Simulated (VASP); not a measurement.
# Vibrational modes of GaS

GaS, hexagonal, space group P6₃/mmc (No. 194); a = 3.565 Å and c = 15.862 Å. Drawn is one of the zone-centre modes. The arrows give direction and relative size of each atom's displacement. Modes computed with PBEsol in VASP (9 × 9 × 2 k-points), at the computed lattice constants.

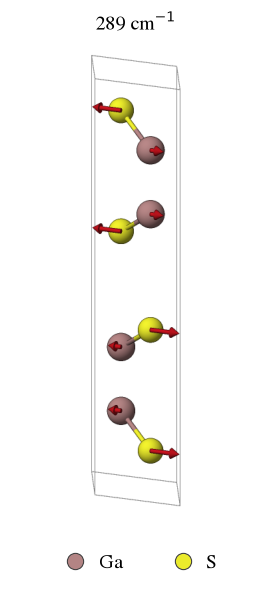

The mode at 289 cm⁻¹ is twofold, so the motion can also point elsewhere; in it S has 69 % of the kinetic energy.

Its layers are held together partly by dispersion forces, which PBEsol leaves out, so spacings and soft modes between them are uncertain.

Run time: 6.5 min on 8 MPI ranks of Intel Xeon Platinum 8259CL at 2.50GHz (Skylake/Cascade Lake), shared host (VASP, finite displacements, PBEsol, GaS, 8 atoms, k-mesh 9×9×2, cutoff 450 eV).
